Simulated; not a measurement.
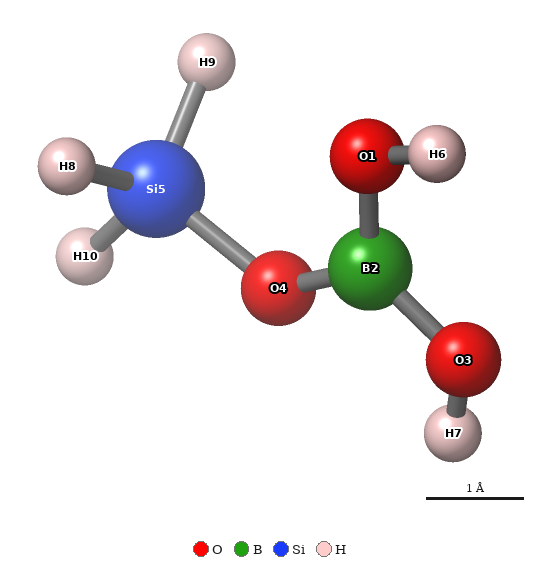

The starting structure (ball-and-stick view, seen at a tilt; atoms are numbered from 1 in the order of the input).

**BSiH$_{5}$O$_{3}$: geometry relaxation**

- system: BSiH$_{5}$O$_{3}$, SMILES OB(O)O[SiH3]
- method: RKS PBE0-D4/def2-TZVP

The geometry: PBE-D4/def2-SVP start. Figures and captions count atoms from 1; the log counts them from 0 in places.

### The input
```yaml
crystal:
  periodic: [false, false, false]
  atoms:
    - {symbol: O, position_ang: [-0.917449, -0.505494, -1.318511]}
    - {symbol: B, position_ang: [0.375103, -0.197467, -0.968643]}
    - {symbol: O, position_ang: [1.379715, -0.267711, -1.904369]}
    - {symbol: O, position_ang: [0.651182, 0.180953, 0.328528]}
    - {symbol: Si, position_ang: [-0.440531, 0.337793, 1.610882]}
    - {symbol: H, position_ang: [-0.981932, -0.755779, -2.256717]}
    - {symbol: H, position_ang: [2.234291, -0.021457, -1.508047]}
    - {symbol: H, position_ang: [-1.489845, 1.368903, 1.303131]}
    - {symbol: H, position_ang: [-1.097169, -0.977260, 1.925363]}
    - {symbol: H, position_ang: [0.369734, 0.786520, 2.791283]}
basis:
  gaussian: {orbitals: def2-TZVP}
hamiltonian: {xc: pbe0, dispersion: d4}
relax: {f_tol: 0.005, max_steps: 150}
```

Run as:
```bash
dft run in.yaml --threads 4 --pin off --events-out ev --progress --plain --max-ram 10444MiB
```

### Log
```
Functional definition: PBE0
  name "PBE0"
  cite "Adamo & Barone, J. Chem. Phys. 110, 6158 (1999) doi:10.1063/1.478522"
  cite "Perdew, Burke & Ernzerhof, Phys. Rev. Lett. 77, 3865 (1996) doi:10.1103/PhysRevLett.77.3865"
  parent pbe
  parameter a = 0.25
  parameter kappa = 0.804
  parameter beta = 0.06672455060314922
  exchange = (1 - a)*pbe_x(kappa = kappa, mu = beta*pi^2/3) + a*exact_x
  correlation = pbe_c(beta = beta)
1110 factors; their error is unknown
mean field evaluation 1: about -14764.9534 eV, gradient 7.7e1 eV
mean field evaluation 2: about -14754.2260 eV, gradient 1.1e2 eV
mean field evaluation 4: about -14774.0168 eV, gradient 5.8e0 eV
mean field evaluation 8: about -14774.0685 eV, gradient 1.9e-2 eV
mean field evaluation 16: about -14774.1164 eV, gradient 4.5e-5 eV
mean field -14774.11642259 eV, -542.9387642743 hartree, gradient 4.5e-5 eV, S^2 0.000000; 0 other end points of the search recorded, 0 dependent functions left out
the calculation of the forces begins
reference -14774.11645639 eV, -542.9387655164 hartree; 24, 24 occupied and 167, 167 virtual orbitals, 1110 factors
relax step   1: F+E_penalty+E_count = -14774.26842405 eV  Δ(F+E_penalty+E_count) = +0.000e0 eV  max|allowed force component| = 7.781e-1 eV/Å  Δτ_max = 0.0000 Å  (27 SCF iters, accepted)
these checks for a lower state are left out or cut short: starts, cluster_reference, orbital_swaps, neighbouring_geometries, increment
1110 factors; their error is unknown
mean field -14774.15458534 eV, -542.9401667295 hartree, gradient 1.4e-5 eV, S^2 0.000000; 0 other end points of the search recorded, 0 dependent functions left out
the calculation of the forces begins
reference -14774.15461893 eV, -542.9401679640 hartree; 24, 24 occupied and 167, 167 virtual orbitals, 1110 factors
relax step   2: F+E_penalty+E_count = -14774.30702366 eV  Δ(F+E_penalty+E_count) = -3.860e-2 eV  max|allowed force component| = 4.542e-1 eV/Å  Δτ_max = 0.0293 Å  (32 SCF iters, accepted)
these checks for a lower state are left out or cut short: starts, cluster_reference, orbital_swaps, neighbouring_geometries, increment
1110 factors; their error is unknown
mean field -14774.16310374 eV, -542.9404797748 hartree, gradient 1.4e-5 eV, S^2 0.000000; 0 other end points of the search recorded, 0 dependent functions left out
the calculation of the forces begins
reference -14774.16313720 eV, -542.9404810045 hartree; 24, 24 occupied and 167, 167 virtual orbitals, 1110 factors
relax step   3: F+E_penalty+E_count = -14774.31572632 eV  Δ(F+E_penalty+E_count) = -8.703e-3 eV  max|allowed force component| = 1.171e-1 eV/Å  Δτ_max = 0.0110 Å  (32 SCF iters, accepted)
these checks for a lower state are left out or cut short: starts, cluster_reference, orbital_swaps, neighbouring_geometries, increment
1110 factors; their error is unknown
mean field evaluation 32: about -14774.1156 eV, gradient 5.0e-1 eV
mean field -14774.16393635 eV, -542.9405103730 hartree, gradient 1.3e-5 eV, S^2 0.000000; 0 other end points of the search recorded, 0 dependent functions left out
the calculation of the forces begins
reference -14774.16396981 eV, -542.9405116025 hartree; 24, 24 occupied and 167, 167 virtual orbitals, 1110 factors
relax step   4: F+E_penalty+E_count = -14774.31651172 eV  Δ(F+E_penalty+E_count) = -7.854e-4 eV  max|allowed force component| = 5.196e-2 eV/Å  Δτ_max = 0.0046 Å  (32 SCF iters, accepted)
these checks for a lower state are left out or cut short: starts, cluster_reference, orbital_swaps, neighbouring_geometries, increment
1110 factors; their error is unknown
mean field -14774.16524897 eV, -542.9405586107 hartree, gradient 1.3e-5 eV, S^2 0.000000; 0 other end points of the search recorded, 0 dependent functions left out
the calculation of the forces begins
reference -14774.16528246 eV, -542.9405598415 hartree; 24, 24 occupied and 167, 167 virtual orbitals, 1110 factors
relax step   5: F+E_penalty+E_count = -14774.31752169 eV  Δ(F+E_penalty+E_count) = -1.010e-3 eV  max|allowed force component| = 8.110e-2 eV/Å  Δτ_max = 0.0280 Å  (31 SCF iters, accepted)
these checks for a lower state are left out or cut short: starts, cluster_reference, orbital_swaps, neighbouring_geometries, increment
1110 factors; their error is unknown
mean field -14774.16535096 eV, -542.9405623587 hartree, gradient 1.3e-5 eV, S^2 0.000000; 0 other end points of the search recorded, 0 dependent functions left out
the calculation of the forces begins
reference -14774.16538444 eV, -542.9405635893 hartree; 24, 24 occupied and 167, 167 virtual orbitals, 1110 factors
relax step   6: F+E_penalty+E_count = -14774.31762082 eV  Δ(F+E_penalty+E_count) = -9.913e-5 eV  max|allowed force component| = 7.711e-3 eV/Å  Δτ_max = 0.0024 Å  (33 SCF iters, accepted)
these checks for a lower state are left out or cut short: starts, cluster_reference, orbital_swaps, neighbouring_geometries, increment
1110 factors; their error is unknown
mean field -14774.16536571 eV, -542.9405629009 hartree, gradient 1.3e-5 eV, S^2 0.000000; 0 other end points of the search recorded, 0 dependent functions left out
the calculation of the forces begins
reference -14774.16539920 eV, -542.9405641315 hartree; 24, 24 occupied and 167, 167 virtual orbitals, 1110 factors
relax step   7: F+E_penalty+E_count = -14774.31762852 eV  Δ(F+E_penalty+E_count) = -7.693e-6 eV  max|allowed force component| = 2.085e-3 eV/Å  Δτ_max = 0.0022 Å  (33 SCF iters, accepted)
1110 factors; their error is unknown
mean field evaluation 64: about -14774.0433 eV, gradient 6.4e0 eV
```

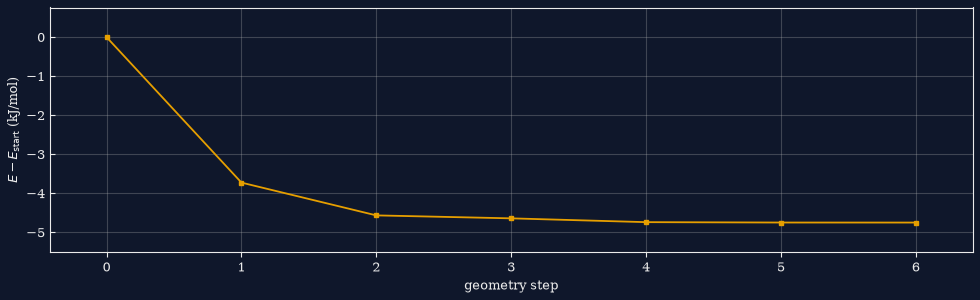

Progress of the relaxation, step by step (the first geometry is step 0 here and step 1 in the log).

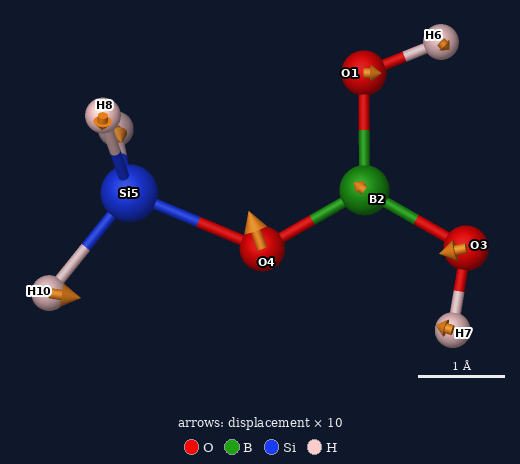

The starting structure with the displacements as orange arrows, magnified 10 times (ball-and-stick view, seen on its broad side). The two geometries are laid on each other by the best rigid fit. The largest move after the best rigid fit is that of O4, 0.047 Å. By element the largest moves are O 0.047 Å, H 0.038 Å, B 0.016 Å, Si 0.008 Å. Among the contacts that change: O4–Si5 1.691 → 1.653 Å, Si5–H10 1.500 → 1.482 Å, B2–O4 1.379 → 1.365 Å, O1–H6 0.973 → 0.960 Å. Among the angles that change: B2–O4–Si5 127.5° → 130.1°. Over 6 geometry steps the energy falls by 4.75 kJ/mol. Largest force component: 0.78 eV/Å at the start, 0.0021 eV/Å at the end. (Atoms are counted from 1 in the order of the input.)

```
mean field -14774.16536571 eV, -542.9405629009 hartree, gradient 7.7e-5 eV, S^2 0.000000; 1 other end points of the search recorded, 0 dependent functions left out
the calculation of the forces begins
reference -14774.16539920 eV, -542.9405641315 hartree; 24, 24 occupied and 167, 167 virtual orbitals, 1110 factors
Total energy: -14774.31766200 eV, -542.9461596864 hartree
Atom 0 at    -0.910994    -0.508074    -1.338158 Å, force    -0.000297    -0.000150    -0.000953 eV/Å
Atom 1 at     0.362294    -0.195710    -0.959682 Å, force    -0.000828    -0.000718    -0.002085 eV/Å
Atom 2 at     1.376314    -0.262981    -1.872214 Å, force    -0.000408     0.000384     0.001962 eV/Å
Atom 3 at     0.603746     0.180562     0.329889 Å, force     0.001362     0.000322     0.000338 eV/Å
Atom 4 at    -0.434667     0.338577     1.605709 Å, force     0.000271     0.000182     0.000513 eV/Å
Atom 5 at    -0.969803    -0.758467    -2.262659 Å, force     0.000670     0.000053     0.000328 eV/Å
Atom 6 at     2.222768    -0.021458    -1.490314 Å, force    -0.000343    -0.000136    -0.000553 eV/Å
Atom 7 at    -1.472620     1.358173     1.313138 Å, force     0.000064    -0.000252     0.000387 eV/Å
Atom 8 at    -1.081120    -0.960103     1.918867 Å, force    -0.000072     0.000390     0.000050 eV/Å
Atom 9 at     0.387181     0.778482     2.758324 Å, force    -0.000419    -0.000074     0.000015 eV/Å
Dipole moment:     0.143723     0.002127    -0.084815 e Å
```

### Trajectory as extended XYZ (Å, eV, eV/Å), 7 frames, from step=1 to step=7
```
10
Properties=species:S:1:pos:R:3:forces:R:3 step=1 energy=-14774.26842
O    -0.9174   -0.5055   -1.3185    0.3879  -0.0815  -0.5848
B     0.3751   -0.1975   -0.9686    0.0034   0.0580   0.2446
O     1.3797   -0.2677   -1.9044    0.2834   0.1982   0.5842
O     0.6512    0.1810    0.3285   -0.7781  -0.0633   0.2185
Si   -0.4405    0.3378    1.6109    0.3967  -0.0454  -0.4136
H    -0.9819   -0.7558   -2.2567    0.0085   0.1627   0.6328
H     2.2343   -0.0215   -1.5080   -0.5779  -0.1780  -0.3120
H    -1.4898    1.3689    1.3031    0.2577  -0.2427   0.0277
H    -1.0972   -0.9773    1.9254    0.1700   0.2931  -0.1151
H     0.3697    0.7865    2.7913   -0.1517  -0.1010  -0.2823
10
Properties=species:S:1:pos:R:3:forces:R:3 step=2 energy=-14774.30702
O    -0.9152   -0.5021   -1.3086    0.1838  -0.0164  -0.1805
B     0.3709   -0.1951   -0.9553    0.0156   0.0394   0.1253
O     1.3721   -0.2648   -1.8868    0.0432   0.0601   0.2156
O     0.6432    0.1820    0.3341   -0.4542  -0.0232   0.1902
Si   -0.4390    0.3364    1.6039    0.3478  -0.0408  -0.3695
H    -0.9795   -0.7504   -2.2372   -0.0321   0.0382   0.1715
H     2.2195   -0.0216   -1.4982   -0.1348  -0.0536  -0.1188
H    -1.4748    1.3550    1.2835    0.0544  -0.0527   0.0243
H    -1.0849   -0.9707    1.8996    0.0341   0.0718  -0.0098
H     0.3709    0.7804    2.7679   -0.0579  -0.0227  -0.0483
10
Properties=species:S:1:pos:R:3:forces:R:3 step=3 energy=-14774.31573
O    -0.9128   -0.5010   -1.3069    0.0426   0.0122  -0.0015
B     0.3681   -0.1923   -0.9491    0.0292  -0.0184  -0.0285
O     1.3685   -0.2637   -1.8770   -0.0264   0.0088   0.0346
O     0.6345    0.1825    0.3361   -0.1171   0.0023   0.0579
Si   -0.4335    0.3350    1.5946    0.0886   0.0033  -0.0460
H    -0.9791   -0.7496   -2.2311   -0.0326  -0.0104  -0.0185
H     2.2152   -0.0227   -1.4958    0.0416  -0.0007  -0.0292
H    -1.4668    1.3506    1.2799   -0.0180   0.0118   0.0022
H    -1.0776   -0.9669    1.8922   -0.0127  -0.0146   0.0078
H     0.3666    0.7772    2.7600    0.0047   0.0058   0.0212
10
Properties=species:S:1:pos:R:3:forces:R:3 step=4 energy=-14774.31651
O    -0.9117   -0.5015   -1.3107    0.0217  -0.0027   0.0011
B     0.3682   -0.1945   -0.9496    0.0254   0.0168  -0.0309
O     1.3694   -0.2633   -1.8764   -0.0100  -0.0008   0.0322
O     0.6299    0.1821    0.3364   -0.0520  -0.0141  -0.0027
Si   -0.4323    0.3357    1.5955    0.0171   0.0062   0.0173
H    -0.9794   -0.7501   -2.2350   -0.0199  -0.0064  -0.0107
H     2.2177   -0.0225   -1.4981    0.0251  -0.0016  -0.0213
H    -1.4680    1.3508    1.2837   -0.0074   0.0086   0.0024
H    -1.0783   -0.9655    1.8953   -0.0051  -0.0086   0.0062
H     0.3676    0.7779    2.7619    0.0051   0.0027   0.0065
10
Properties=species:S:1:pos:R:3:forces:R:3 step=5 energy=-14774.31752
O    -0.9104   -0.5075   -1.3358   -0.0152   0.0007   0.0113
B     0.3629   -0.1953   -0.9568    0.0119  -0.0190  -0.0811
O     1.3748   -0.2632   -1.8721    0.0108   0.0039   0.0054
O     0.6070    0.1802    0.3310   -0.0177   0.0127   0.0603
Si   -0.4349    0.3381    1.6051    0.0148   0.0022  -0.0028
H    -0.9704   -0.7569   -2.2606    0.0084   0.0033   0.0096
H     2.2231   -0.0217   -1.4938   -0.0109  -0.0025   0.0001
H    -1.4727    1.3571    1.3097    0.0010  -0.0006   0.0004
H    -1.0813   -0.9608    1.9174    0.0009   0.0008  -0.0005
H     0.3852    0.7790    2.7589   -0.0041  -0.0015  -0.0027
10
Properties=species:S:1:pos:R:3:forces:R:3 step=6 energy=-14774.31762
O    -0.9111   -0.5075   -1.3369    0.0077   0.0007  -0.0028
B     0.3627   -0.1954   -0.9589   -0.0068  -0.0040  -0.0056
O     1.3758   -0.2630   -1.8724    0.0023   0.0008   0.0003
O     0.6046    0.1804    0.3305    0.0027   0.0022   0.0028
Si   -0.4349    0.3385    1.6056    0.0020  -0.0006   0.0002
H    -0.9695   -0.7579   -2.2614   -0.0019   0.0003   0.0016
H     2.2233   -0.0220   -1.4924   -0.0043  -0.0003   0.0018
H    -1.4728    1.3577    1.3118   -0.0003   0.0005   0.0009
H    -1.0811   -0.9603    1.9184   -0.0007  -0.0002   0.0004
H     0.3861    0.7786    2.7587   -0.0005   0.0007   0.0005
10
Properties=species:S:1:pos:R:3:forces:R:3 step=7 energy=-14774.31763
O    -0.9110   -0.5081   -1.3382   -0.0003  -0.0001  -0.0010
B     0.3623   -0.1957   -0.9597   -0.0008  -0.0007  -0.0021
O     1.3763   -0.2630   -1.8722   -0.0004   0.0004   0.0020
O     0.6037    0.1806    0.3299    0.0014   0.0003   0.0003
Si   -0.4347    0.3386    1.6057    0.0003   0.0002   0.0005
H    -0.9698   -0.7585   -2.2627    0.0007   0.0001   0.0003
H     2.2228   -0.0215   -1.4903   -0.0003  -0.0001  -0.0006
H    -1.4726    1.3582    1.3131    0.0001  -0.0003   0.0004
H    -1.0811   -0.9601    1.9189   -0.0001   0.0004   0.0001
H     0.3872    0.7785    2.7583   -0.0004  -0.0001   0.0000
```

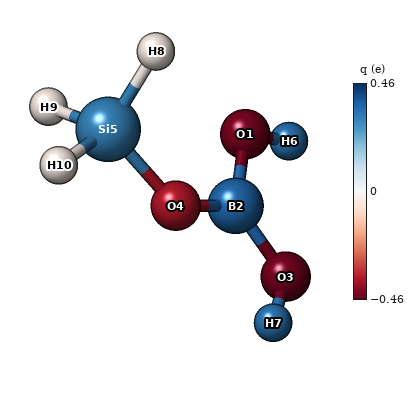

Mulliken charges, as the colour of each atom (ball-and-stick view, seen at a tilt; atoms are numbered from 1 in the order of the input). By element: O −0.44 to −0.37, B +0.36, Si +0.30 and H −0.03 to +0.34 e.

### Key numbers

| quantity | value |
| --- | --- |
| outcome | converged |
| total energy | −14774.3177 eV |
| mean-field energy | −14774.1654 eV |
| dispersion energy | −0.1523 eV |
| SCF solution under orbital rotations | stable |
| largest force (length of the vector) at the end | 0.002 eV/Å |
| dipole moment | 0.80 D |
| hardware | 4 threads of Arm Neoverse V1, 23 GiB of memory available, shared host |
| wall time | 22 s (CPU time 79 s) |
| peak memory | 0.45 GiB |
